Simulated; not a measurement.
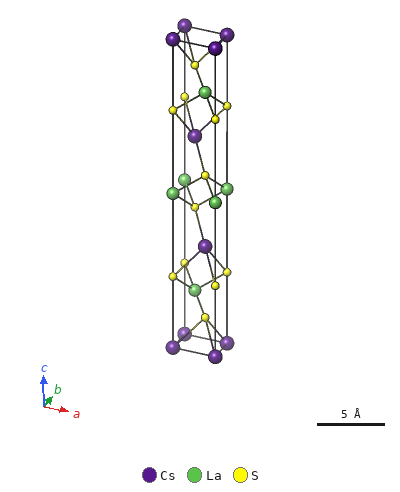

Fig. 1: The structure (ball-and-stick view of the cell 3 times as large as that of the calculation, set on its symmetry axes, seen slightly off an axis).

## CsLaS₂: single-point calculation

The run: single-point calculation of CsLaS₂ (R-3m, 4 atoms in the cell). Method and program: DFT, r2SCAN, PAW with the program's default frozen-core files, scalar-relativistic; levels at fixed fractional wave vectors of a strained or displaced cell, no spin polarisation.

The structure derives from a Materials Project entry. It belongs to a series of runs on one base structure; here: under 2 GPa.

## Input file
```yaml
crystal:
  lattice:
    - [2.13670651408, 1.23362808108, 7.95130500692]
    - [-2.13670651408, 1.23362808108, 7.95130500692]
    - [0.0, -2.46725616217, 7.95130500692]
  atoms:
    - { symbol: Cs, position: [0.0, 0.0, 0.0] }
    - { symbol: La, position: [0.5, 0.5, 0.5] }
    - { symbol: S, position: [0.230392271439, 0.230392271439, 0.230392271439] }
    - { symbol: S, position: [0.769607728561, 0.769607728561, 0.769607728561] }
kpoints:
  mp_grid: { grid: [6, 6, 6] }
scf:
  occupations: { method: fixed }
  convergence: { dr2_threshold: 1.0e-10 }
hamiltonian:
  xc: r2scan
  pseudopotentials: { kind: paw }
output:
  forces: true
  stress: true
  eigenstates:
    kpoints:
      - [0.0, 0.0, 0.0]
      - [0.0, 0.5, 0.5]
      - [0.5, 0.0, 0.5]
      - [0.5, 0.5, 0.0]
      - [-0.243390092, -0.243390092, 0.495753265]
      - [-0.243390092, 0.495753265, -0.243390092]
      - [0.495753265, -0.243390092, -0.243390092]
      - [-0.5, -0.5, -0.5]
      - [-0.5, 0.0, 0.0]
      - [0.0, -0.5, 0.0]
      - [0.0, 0.0, -0.5]
  eigenvalues: true
```

Run on 1 thread of Intel Xeon (Sapphire Rapids), 64 GiB of memory available, shared host.

Launched with:
```bash
dft run input.yaml --threads 1 --pin off --max-ram 3072MiB --backend cpu --events-out ev --progress --plain --runs-dir out
```

## Log
```
basis.fft_grid_basis auto: the FFT boxes are laid along the combinations [[1, 0, -1], [0, 1, -1], [0, 0, 1]] of the cell's own vectors, 4.273, 4.273 and 8.325 Å long. The dense box has 32×32×64 points. Along the cell's own vectors, as sized, it would have 64×64×64, 4.00 times as many. Of the 12 symmetry operations that the crystal satisfies within crystal.symmetry.tolerance (time reversal apart; of a slab, those that keep its plane) the dense box along the cell's own vectors carries 12, and the one as laid loses 8 of those. basis.fft_grid_basis: typed keeps the cell's own vectors: state it where this run's energies or levels are differenced outside the engine with another run's, or held beside a run that keeps those vectors.
Engine: dft, x86_64-unknown-linux-gnu
Pseudopotentials: kind: paw
Pseudopotential: Cs, paw, valence charge 9, recommended cutoff 500 eV (meta_gga), Cs.paw
Pseudopotential: La, paw, valence charge 11, recommended cutoff 500 eV (meta_gga), La.paw
Pseudopotential: S, paw, valence charge 6, recommended cutoff 500 eV (meta_gga), S.paw
Functional definition: r2SCAN
  parameter k0 = 0.174
  parameter k1 = 0.065
  parameter a1 = 4.9479
  exchange = r2scan_x(k0 = k0, k1 = k1, a1 = a1)
  correlation = r2scan_c
Crystal: 4 atoms, lattice volume = 125.753 Å³
Basis set: ecut = 500 eV, 3197 PW (Γ), FFT grids on a1−a3, a2−a3, a3, exchange–correlation on 128×128×256 points (64 copies of the dense FFT grid, shifted against one another)
Bands: 20, of which v1, the nominal top of the filled ones, is band 16 counted from 1 (15 counted from 0)
Symmetry: 12 space group operations
Space group: R-3m (ITA 166), of the structure as read, at distance tolerance 5.0e-5 Å
k-points: 32 of 216
Non-local potential: Cs, projectors of the file, l = 0: 3, l = 1: 2, l = 2: 2, l = 3: 2
Non-local potential: La, projectors of the file, l = 0: 3, l = 1: 2, l = 2: 2, l = 3: 3
Non-local potential: S, projectors of the file, l = 0: 2, l = 1: 2, l = 2: 2
PAW form: soft (Blöchl's): semilocal exchange-correlation on the pseudo side does not see the compensation charge
PAW frozen core: Cs, regenerated for the run's functional (the file was generated under x = pbe(κ = 0.804, μ = 0.2195149727645171), c = pbe(β = 0.06672455060314922))
PAW frozen core: La, regenerated for the run's functional (the file was generated under x = pbe(κ = 0.804, μ = 0.2195149727645171), c = pbe(β = 0.06672455060314922))
PAW frozen core: S, regenerated for the run's functional (the file was generated under x = pbe(κ = 0.804, μ = 0.2195149727645171), c = pbe(β = 0.06672455060314922))
PAW one-centre angular grid: Cs, 302 points (default); XC on 160 Gauss nodes
PAW one-centre angular grid: La, 974 points (default); XC on 160 Gauss nodes
PAW one-centre angular grid: S, 302 points (default); XC on 160 Gauss nodes
Initial density: superposition of atomic densities (neutral atoms: chi_scale 0, normalization atom), corrected by the library's trained network
Initial wavefunctions: pseudopotential atomic-orbital guess
Functional: x = r2scan, c = r2scan; τ floored in thin density (d = 2e-4 eV/Å³)
SCF iter   1: F=—  HF=-13770.855505 eV  |F-HF|=—  |Δ(HF+E_count)|=         —  Δρ=5.69e-3  dr2=6.38e-2  dr2_τ=1.40e-2  ethr=1.77e-3  ⟨swp⟩=6.3  Hψ=2923  notcnv=0  defer=43
preconditioner: auto → Resta (q_TF=auto, 2.172 Å⁻¹)  ε∞=3.5  [insulator: Δε(μ)=2.820 eV  Ē_g=11.114 eV  n_scr=28 (ndim 8)  ℏωp=17.5 eV  f_vac=0.015  ε∞_Penn≈3.5]
SCF iter   2: F=—  HF=-13770.905881 eV  |F-HF|=—  |Δ(HF+E_count)|=   5.04e-2  Δρ=2.48e-3  dr2=7.99e-3  dr2_τ=5.93e-4  ethr=1.99e-4  ⟨swp⟩=4.0  Hψ=1627  notcnv=0  defer=58
SCF iter   3: F=—  HF=-13770.904285 eV  |F-HF|=—  |Δ(HF+E_count)|=   1.60e-3  Δρ=6.60e-4  dr2=3.76e-4  dr2_τ=3.17e-5  ethr=2.50e-5  ⟨swp⟩=4.3  Hψ=1396  notcnv=0  defer=59
SCF iter   4: F=—  HF=-13770.904361 eV  |F-HF|=—  |Δ(HF+E_count)|=   7.62e-5  Δρ=1.10e-4  dr2=2.08e-5  dr2_τ=5.03e-7  ethr=1.18e-6  ⟨swp⟩=2.1  Hψ=1219  notcnv=0  defer=60
SCF iter   5: F=—  HF=-13770.904367 eV  |F-HF|=—  |Δ(HF+E_count)|=   5.81e-6  Δρ=3.54e-5  dr2=3.15e-6  dr2_τ=1.94e-7  ethr=6.49e-8  ⟨swp⟩=2.0  Hψ=1112  notcnv=0  defer=47
SCF iter   6: F=—  HF=-13770.904444 eV  |F-HF|=—  |Δ(HF+E_count)|=   7.76e-5  Δρ=5.94e-6  dr2=5.49e-8  dr2_τ=2.94e-9  ethr=9.84e-9  ⟨swp⟩=2.0  Hψ=1046  notcnv=0  defer=38
SCF iter   7: F=—  HF=-13770.904444 eV  |F-HF|=—  |Δ(HF+E_count)|=   3.54e-8  Δρ=1.36e-6  dr2=4.59e-9  dr2_τ=8.63e-11  ethr=1.72e-10  ⟨swp⟩=2.0  Hψ=1124  notcnv=0  defer=38
SCF iter   8: F=—  HF=-13770.904444 eV  |F-HF|=—  |Δ(HF+E_count)|=   1.64e-9  Δρ=2.64e-7  dr2=1.68e-10  dr2_τ=4.02e-12  ethr=1.43e-11  ⟨swp⟩=2.7  Hψ=1117  notcnv=0  defer=38
SCF iter   9: F=-13770.904444 eV  HF=-13770.904444 eV  |F-HF|=9.09e-12  |Δ(HF+E_count)|=  3.64e-11  Δρ=7.36e-8  dr2=1.71e-11  dr2_τ=3.82e-13  ethr=1.00e-12  ⟨swp⟩=11.2  Hψ=4178  notcnv=0
SCF 1 converged in 9 iterations: F = -13770.904444 eV  dr2 = 1.71e-11
  greatest PAW one-centre occupation: 0.967 electrons in one spin orbital (limit 2), on the La atom at site 1 (counted from 0), in its partial waves of l = 0
NSCF: frozen V_eff on 11 k-points
SCF converged after 9 iterations
Free energy (F): -13770.904444 eV
Harris-Foulkes:  -13770.904444 eV  (|F-HF|=9.09e-12)
Internal energy: -13770.904444 eV  (E = F + TS)
E sigma→0 (E₀):  -13770.904444 eV
Fermi energy:    5.668267 eV
--- Per-component energies (eV) ---
  E_band       = -113.882691
  E_kinetic    = 550.227096
  E_local      = -933.198861  (includes V_loc(G=0)·N_el)
  E_nonlocal   = 180.557532
  E_hartree    = 324.687870
  E_xc         = -481.127644
  E_vxc        = -490.732176  (∫ρ·V_xc dr)
  E_paw        = -11750.673026  (= ΣΔE_a)
  E_vpaw       = -93.717538  (= ΣTr[D̂ρ^β])
  E_aug_tail   = 0.000002  (compensation charges beyond the density's cutoff)
  E_vtau       = 23.605567  (kinetic-family band-sum trace: ∫τ·v_τ [+ j·A + Jᵃ·Aᵃ] dr)
  E_ewald      = -1661.276271
  E_core_change = -0.101142  (= ΣΔE_core)
  E_smearing   = -0.000000  (= −TS)
  E_closure    = 0.000000  (closes the sum)
  Σ components = -13770.904444   (vs F -13770.904444, Δ=0.00e0)
--- Forces (eV/Å), atoms counted from 1 ---
  atom   1  Cs     0.00000000     0.00000000    -0.00000000
  atom   2  La    -0.00000000     0.00000000    -0.00000000
  atom   3  S      0.00000000    -0.00000000     0.00028424
  atom   4  S      0.00000000     0.00000000    -0.00028424
  max |Σ_I F_I| component: 5.42e-20 eV/Å
--- Stress (GPa, compression-positive) ---
        1.998558       0.000000       0.000000
        0.000000       1.998558       0.000000
        0.000000       0.000000       1.996975
  P = ⅓ Tr σ = 1.9980 GPa (19.980 kbar)
--- Band table (eV; the first three rows and the last of 32) ---
  k-point 0: bands = ["-26.1191", "-15.3831", "-9.7838", "-9.2617", "-9.2617", "-5.3596", "-4.6909", "-1.5411", "-1.5054", "-1.5054", "3.6237", "4.2348", "4.2348", "5.5725", "5.6683", "5.6683", "9.7356", "9.8788", "9.8788", "9.9368"]
  k-point 1: bands = ["-26.1100", "-15.3565", "-9.7209", "-9.4605", "-9.2896", "-5.1443", "-4.7839", "-1.7415", "-1.5960", "-1.5651", "3.9042", "4.3208", "4.3559", "5.0710", "5.5198", "5.5463", "9.4284", "9.9880", "10.0601", "10.1024"]
  k-point 2: bands = ["-26.0916", "-15.3023", "-9.8260", "-9.5622", "-9.3445", "-5.1409", "-4.6236", "-2.1425", "-1.6801", "-1.6710", "4.0019", "4.2551", "4.5263", "4.8707", "5.3489", "5.4549", "9.1536", "9.8838", "9.9712", "10.0201"]
  k-point 31: bands = ["-26.1191", "-15.3836", "-9.7753", "-9.2617", "-9.2617", "-5.5171", "-4.4893", "-1.6279", "-1.5058", "-1.5058", "4.0583", "4.2855", "4.2855", "4.9644", "5.5686", "5.5686", "9.6091", "9.9819", "9.9819", "10.1701"]
```

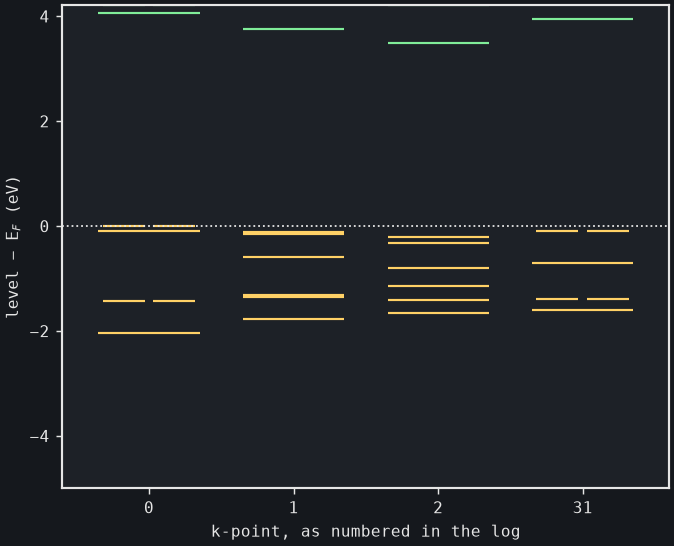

Fig. 2: Kohn–Sham levels near the Fermi level (dotted) at the few k-points that the log prints; levels within 0.02 eV of each other stand side by side. Among these points the highest filled and lowest empty levels are 3.49 eV apart; the gap on the full mesh, 2.78 eV, has an edge at a point that isn't printed.

## Summary

| quantity | value |
| --- | --- |
| outcome | converged |
| space group (tolerance 0.01 Å) | R-3m (166) |
| electrons treated | 32 |
| free energy | −13770.9044 eV |
| Fermi energy | 5.668 eV |
| gap on the k-point mesh | 2.78 eV |
| pressure | 2.00 GPa |
| largest force (length of the vector) | under 0.001 eV/Å |
| wall time | 13 s |
| peak memory | 0.77 GiB |
